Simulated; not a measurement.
Molecular dynamics of C₂H₆OSi (part 1 of 2)

- system: C₂H₆OSi, SMILES O=CC[SiH3]
- method: RKS PBE-d3bjatm/6-31G*

The geometry comes from this level: PBE0-D4/def2-TZVP. Figures and captions count atoms from 1; the log counts them from 0 in places.

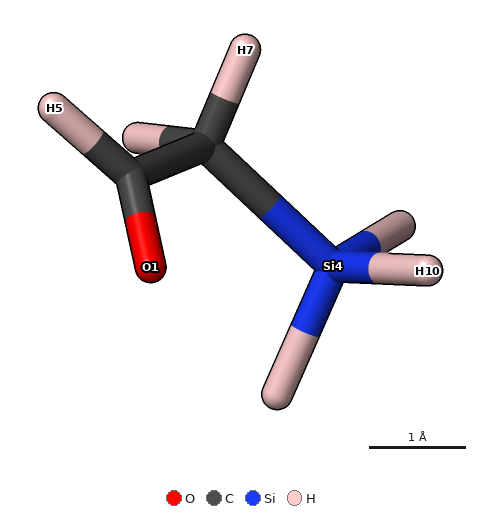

**Figure 1.** The starting structure (stick view, seen at a tilt; atoms are numbered from 1 in the order of the input). Bond lengths as drawn: C–C 1.50 Å, C–H 1.10 to 1.11 Å, C–O 1.20 Å, C–Si 1.89 Å and H–Si 1.48 to 1.49 Å.

Results in brief

- outcome: finished
- mean temperature over the second half: 317 K
- trajectory: 20 steps, 10 fs
- ensemble: nvt_nose_hoover
- temperature in the input: 500 K
- time step: 0.5 fs
- potential energy (last step): −12086.0439 eV
- mean-field energy (last step): −12085.8489 eV
- dispersion energy (last step): −0.1949 eV
- SCF solution under orbital rotations (last step): stable
- largest force (length of the vector) (last step): 4.214 eV/Å
- dipole moment (last step): 2.65 D
- hardware: 2 threads of Arm Neoverse V1, 23 GiB of memory available, shared host
- wall time: 29 s (CPU time 54 s)
- peak memory: 0.11 GiB

Remarks

So short a trajectory is not equilibrated. The temperature stays far from the 500 K of the thermostat over the second half: the run isn't equilibrated.

Input file
```yaml
crystal:
  periodic: [false, false, false]
  atoms:
    - {symbol: O, position_ang: [-1.496659, -0.090831, -1.387141]}
    - {symbol: C, position_ang: [-0.617362, 0.708668, -1.207707]}
    - {symbol: C, position_ang: [0.404899, 0.595346, -0.120463]}
    - {symbol: Si, position_ang: [0.168168, -0.944850, 0.946746]}
    - {symbol: H, position_ang: [-0.528734, 1.596611, -1.870047]}
    - {symbol: H, position_ang: [1.401726, 0.609206, -0.579209]}
    - {symbol: H, position_ang: [0.366302, 1.507786, 0.488035]}
    - {symbol: H, position_ang: [0.299921, -2.173314, 0.126780]}
    - {symbol: H, position_ang: [1.236012, -0.945984, 1.983329]}
    - {symbol: H, position_ang: [-1.151275, -0.913837, 1.622677]}
basis:
  gaussian: {orbitals: "6-31G*"}
hamiltonian: {xc: {name: PBE}, dispersion: d3bjatm}
md: {timestep: 0.5 fs, n_steps: 20, ensemble: nvt_nose_hoover, temperature: 500, initial_velocities: maxwell_boltzmann, seed: 736}
```

Launch command:
```bash
dft run in.yaml --threads 2 --pin off --events-out ev --progress --plain --max-ram 4352MiB
```

What the program printed
```
Functional definition: PBE
  name "PBE"
  cite "Perdew, Burke & Ernzerhof, Phys. Rev. Lett. 77, 3865 (1996) doi:10.1103/PhysRevLett.77.3865"
  parent pbe
  parameter kappa = 0.804
  parameter beta = 0.06672455060314922
  exchange = pbe_x(kappa = kappa, mu = beta*pi^2/3)
  correlation = pbe_c(beta = beta)
939 factors; their error is unknown
mean field evaluation 1: about -12079.7443 eV, gradient 5.4e1 eV
mean field evaluation 2: about -12064.4391 eV, gradient 1.0e2 eV
mean field evaluation 4: about -12086.0320 eV, gradient 7.0e0 eV
mean field evaluation 8: about -12086.1476 eV, gradient 1.2e-1 eV
mean field evaluation 16: about -12086.0714 eV, gradient 1.1e-4 eV
mean field -12086.07142422 eV, -444.1549326068 hartree, gradient 2.8e-5 eV, S^2 0.000000; 0 other end points of the search recorded, 0 dependent functions left out
the calculation of the forces begins
reference -12086.07145428 eV, -444.1549337112 hartree; 20, 20 occupied and 56, 56 virtual orbitals, 939 factors
md step     0: t =     0.00 fs  T =   500.0 K  F+E_penalty+E_count = -12086.26452881 eV  E_kin = 0.517040 eV  conserved = -12085.74748881 eV  (27 SCF iters)
these checks for a lower state are left out or cut short: starts, cluster_reference, orbital_swaps, neighbouring_geometries, increment
939 factors; their error is unknown
mean field -12086.07008642 eV, -444.1548834435 hartree, gradient 7.5e-6 eV, S^2 0.000000; 0 other end points of the search recorded, 0 dependent functions left out
[... from here on the field's lines of each further geometry are left out, up to the last ...]
md step     1: t =     0.50 fs  T =   498.7 K  F+E_penalty+E_count = -12086.26303702 eV  E_kin = 0.515681 eV  conserved = -12085.74735642 eV  (30 SCF iters)
md step     2: t =     1.00 fs  T =   473.5 K  F+E_penalty+E_count = -12086.23658569 eV  E_kin = 0.489681 eV  conserved = -12085.74690468 eV  (31 SCF iters)
md step     3: t =     1.50 fs  T =   430.7 K  F+E_penalty+E_count = -12086.19162829 eV  E_kin = 0.445334 eV  conserved = -12085.74629620 eV  (31 SCF iters)
md step     4: t =     2.00 fs  T =   378.7 K  F+E_penalty+E_count = -12086.13730381 eV  E_kin = 0.391632 eV  conserved = -12085.74567788 eV  (31 SCF iters)
md step     5: t =     2.50 fs  T =   326.8 K  F+E_penalty+E_count = -12086.08312884 eV  E_kin = 0.337989 eV  conserved = -12085.74515409 eV  (31 SCF iters)
md step     6: t =     3.00 fs  T =   282.9 K  F+E_penalty+E_count = -12086.03730091 eV  E_kin = 0.292544 eV  conserved = -12085.74478329 eV  (31 SCF iters)
md step     7: t =     3.50 fs  T =   252.5 K  F+E_penalty+E_count = -12086.00568436 eV  E_kin = 0.261135 eV  conserved = -12085.74459248 eV  (31 SCF iters)
md step     8: t =     4.00 fs  T =   238.7 K  F+E_penalty+E_count = -12085.99132681 eV  E_kin = 0.246806 eV  conserved = -12085.74458582 eV  (31 SCF iters)
md step     9: t =     4.50 fs  T =   241.5 K  F+E_penalty+E_count = -12085.99434926 eV  E_kin = 0.249688 eV  conserved = -12085.74475389 eV  (31 SCF iters)
md step    10: t =     5.00 fs  T =   258.3 K  F+E_penalty+E_count = -12086.01209720 eV  E_kin = 0.267153 eV  conserved = -12085.74507286 eV  (30 SCF iters)
md step    11: t =     5.50 fs  T =   284.5 K  F+E_penalty+E_count = -12086.03955142 eV  E_kin = 0.294226 eV  conserved = -12085.74549948 eV  (31 SCF iters)
md step    12: t =     6.00 fs  T =   313.6 K  F+E_penalty+E_count = -12086.07006899 eV  E_kin = 0.324335 eV  conserved = -12085.74596414 eV  (31 SCF iters)
md step    13: t =     6.50 fs  T =   338.9 K  F+E_penalty+E_count = -12086.09653989 eV  E_kin = 0.350469 eV  conserved = -12085.74636973 eV  (31 SCF iters)
md step    14: t =     7.00 fs  T =   354.6 K  F+E_penalty+E_count = -12086.11293761 eV  E_kin = 0.366708 eV  conserved = -12085.74660667 eV  (31 SCF iters)
md step    15: t =     7.50 fs  T =   357.7 K  F+E_penalty+E_count = -12086.11598961 eV  E_kin = 0.369858 eV  conserved = -12085.74659428 eV  (32 SCF iters)
md step    16: t =     8.00 fs  T =   348.7 K  F+E_penalty+E_count = -12086.10634725 eV  E_kin = 0.360569 eV  conserved = -12085.74633147 eV  (31 SCF iters)
md step    17: t =     8.50 fs  T =   331.9 K  F+E_penalty+E_count = -12086.08848637 eV  E_kin = 0.343201 eV  conserved = -12085.74593117 eV  (28 SCF iters)
md step    18: t =     9.00 fs  T =   313.4 K  F+E_penalty+E_count = -12086.06891428 eV  E_kin = 0.324068 eV  conserved = -12085.74558482 eV  (31 SCF iters)
md step    19: t =     9.50 fs  T =   298.5 K  F+E_penalty+E_count = -12086.05326082 eV  E_kin = 0.308639 eV  conserved = -12085.74545461 eV  (31 SCF iters)
the calculation of the forces begins
reference -12085.84894877 eV, -444.1467567848 hartree; 20, 20 occupied and 56, 56 virtual orbitals, 939 factors
939 factors; their error is unknown
mean field evaluation 192: about -12085.8489 eV, gradient 1.1e-2 eV
mean field -12085.84891911 eV, -444.1467556946 hartree, gradient 2.2e-5 eV, S^2 0.000000; 1 other end points of the search recorded, 0 dependent functions left out
the calculation of the forces begins
reference -12085.84894877 eV, -444.1467567848 hartree; 20, 20 occupied and 56, 56 virtual orbitals, 939 factors
md step    20: t =    10.00 fs  T =   289.4 K  F+E_penalty+E_count = -12086.04385495 eV  E_kin = 0.299223 eV  conserved = -12085.74556198 eV  (27 SCF iters)
```

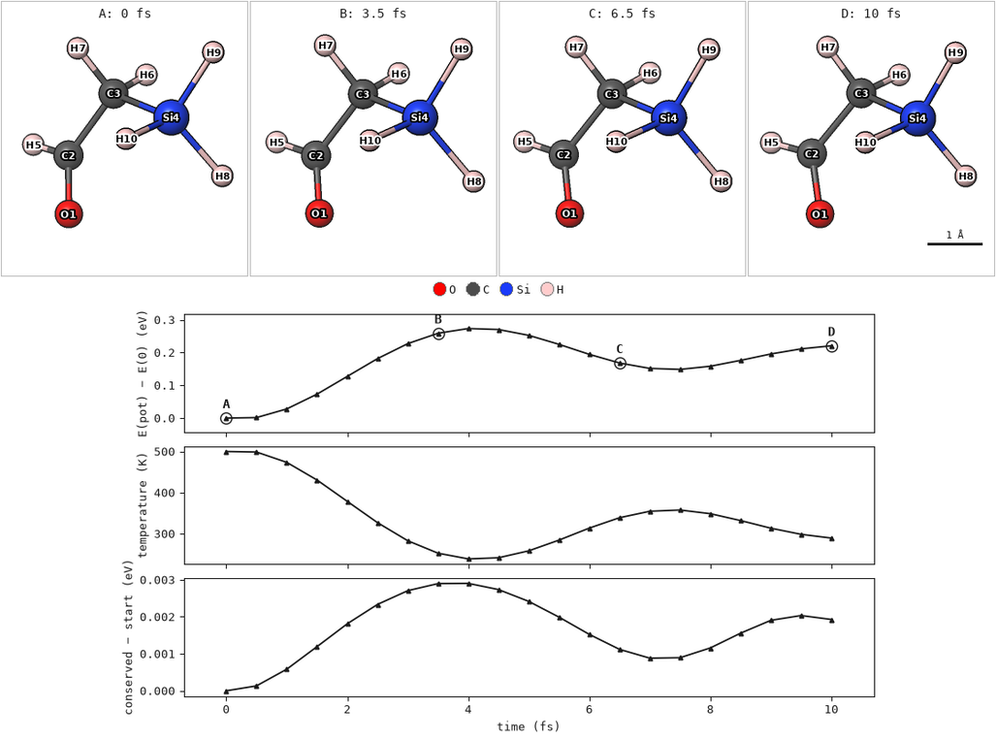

**Figure 2.** Frames of the molecular dynamics (ball-and-stick, seen at a tilt) above the curves, on which the letters mark them. The trajectory kept here has 21 frames over 10 fs. The temperature starts at 500 K, ranges from 239 to 500 K and averages 317 K over the second half. The potential energy ends 0.221 eV above its first value. The conserved quantity stays within 0.0029 eV. After an unweighted best fit of the last frame on the first, the root-mean-square displacement is 0.12 Å, and H5 has moved furthest (0.23 Å).

```
Total energy: -12086.04388461 eV, -444.1539205448 hartree
Atom 0 at    -1.462598    -0.156001    -1.350139 Å, force     0.857124     1.855580    -0.330360 eV/Å
Atom 1 at    -0.640005     0.778641    -1.191291 Å, force    -0.591171    -3.989001     1.221895 eV/Å
Atom 2 at     0.442459     0.601323    -0.150898 Å, force     0.236458    -0.372008    -0.441611 eV/Å
Atom 3 at     0.149163    -0.948551     0.934492 Å, force    -0.619144     1.367204    -0.077817 eV/Å
Atom 4 at    -0.680331     1.693615    -1.738531 Å, force    -0.235380     1.384285    -0.950139 eV/Å
Atom 5 at     1.466370     0.514236    -0.562512 Å, force    -0.065414     0.076376    -0.450205 eV/Å
Atom 6 at     0.484884     1.524182     0.392356 Å, force     0.125506     0.993105     0.941163 eV/Å
Atom 7 at     0.264779    -2.109985     0.087069 Å, force     0.188555    -0.966039    -0.407123 eV/Å
Atom 8 at     1.126321    -0.915755     2.046940 Å, force     0.294743    -0.137973     0.231358 eV/Å
Atom 9 at    -1.226919    -0.793336     1.467410 Å, force    -0.191278    -0.211529     0.262839 eV/Å
Dipole moment:     0.399511     0.378383     0.042431 e Å
```

Trajectory as extended XYZ (Å, eV, eV/Å), 21 frames, from step=0 to step=20
```
10
Properties=species:S:1:pos:R:3:forces:R:3 step=0 time_fs=0.0 energy=-12086.26453 temperature=500.0
O    -1.4967   -0.0908   -1.3871   -1.3869  -1.2104  -0.3254
C    -0.6174    0.7087   -1.2077    0.9086   0.7700   0.2320
C     0.4049    0.5953   -0.1205    0.0933   0.0528   0.0461
Si    0.1682   -0.9448    0.9467   -0.0402  -0.0477   0.0001
H    -0.5287    1.5966   -1.8700    0.0789   0.3672  -0.2326
H     1.4017    0.6092   -0.5792    0.3464   0.0207  -0.1226
H     0.3663    1.5078    0.4880    0.0232   0.3012   0.2103
H     0.2999   -2.1733    0.1268    0.0185  -0.2226  -0.1197
H     1.2360   -0.9460    1.9833    0.1777  -0.0151   0.1857
H    -1.1513   -0.9138    1.6227   -0.2195  -0.0160   0.1261
10
Properties=species:S:1:pos:R:3:forces:R:3 step=1 time_fs=0.5 energy=-12086.26304 temperature=498.7
O    -1.4926   -0.0926   -1.3845   -1.6538  -1.3982  -0.4126
C    -0.6217    0.7096   -1.2066    1.2925   1.3104   0.0429
C     0.4061    0.5936   -0.1231    0.0206   0.4346   0.3327
Si    0.1674   -0.9445    0.9462   -0.0399  -0.2972  -0.0385
H    -0.5315    1.6162   -1.8728    0.0059  -0.0144   0.0390
H     1.4050    0.6030   -0.5705    0.4016   0.0277  -0.2175
H     0.3720    1.5220    0.4864    0.0218  -0.0685   0.0034
H     0.2990   -2.1873    0.1091   -0.0063   0.0832   0.1102
H     1.2370   -0.9420    1.9941    0.0599  -0.0335   0.0630
H    -1.1625   -0.9037    1.6161   -0.1023  -0.0440   0.0775
10
Properties=species:S:1:pos:R:3:forces:R:3 step=2 time_fs=1.0 energy=-12086.23659 temperature=473.5
O    -1.4889   -0.0946   -1.3818   -1.8780  -1.5503  -0.4910
C    -0.6258    0.7107   -1.2055    1.6283   1.7745  -0.1184
C     0.4073    0.5920   -0.1256   -0.0155   0.7873   0.5761
Si    0.1666   -0.9442    0.9456   -0.0499  -0.5125  -0.0584
H    -0.5343    1.6357   -1.8754   -0.0616  -0.3574   0.2751
H     1.4093    0.5969   -0.5624    0.4225   0.0351  -0.2936
H     0.3778    1.5361    0.4847    0.0180  -0.4081  -0.1791
H     0.2980   -2.2010    0.0917   -0.0272   0.3554   0.3190
H     1.2381   -0.9380    2.0050   -0.0550  -0.0513  -0.0586
H    -1.1740   -0.8937    1.6098    0.0182  -0.0727   0.0290
10
Properties=species:S:1:pos:R:3:forces:R:3 step=3 time_fs=1.5 energy=-12086.19163 temperature=430.7
O    -1.4854   -0.0968   -1.3793   -2.0495  -1.6571  -0.5583
C    -0.6295    0.7122   -1.2044    1.9032   2.1380  -0.2458
C     0.4085    0.5905   -0.1280   -0.0097   1.0917   0.7642
Si    0.1659   -0.9439    0.9451   -0.0695  -0.6882  -0.0632
H    -0.5373    1.6544   -1.8774   -0.1215  -0.6472   0.4672
H     1.4145    0.5909   -0.5549    0.4040   0.0426  -0.3491
H     0.3836    1.5492    0.4827    0.0122  -0.6979  -0.3259
H     0.2970   -2.2140    0.0750   -0.0437   0.5880   0.5018
H     1.2390   -0.9342    2.0157   -0.1622  -0.0684  -0.1742
H    -1.1854   -0.8838    1.6035    0.1366  -0.1016  -0.0167
10
Properties=species:S:1:pos:R:3:forces:R:3 step=4 time_fs=2.0 energy=-12086.13730 temperature=378.7
O    -1.4822   -0.0992   -1.3768   -2.1605  -1.7105  -0.6125
C    -0.6329    0.7142   -1.2034    2.1078   2.3874  -0.3396
C     0.4097    0.5892   -0.1303    0.0384   1.3372   0.8931
Si    0.1651   -0.9436    0.9445   -0.0975  -0.8228  -0.0582
H    -0.5405    1.6715   -1.8782   -0.1733  -0.8785   0.6135
H     1.4207    0.5849   -0.5483    0.3455   0.0501  -0.3841
H     0.3894    1.5607    0.4798    0.0053  -0.9274  -0.4317
H     0.2959   -2.2255    0.0595   -0.0558   0.7792   0.6565
H     1.2396   -0.9306    2.0260   -0.2579  -0.0845  -0.2797
H    -1.1965   -0.8742    1.5971    0.2480  -0.1301  -0.0573
```
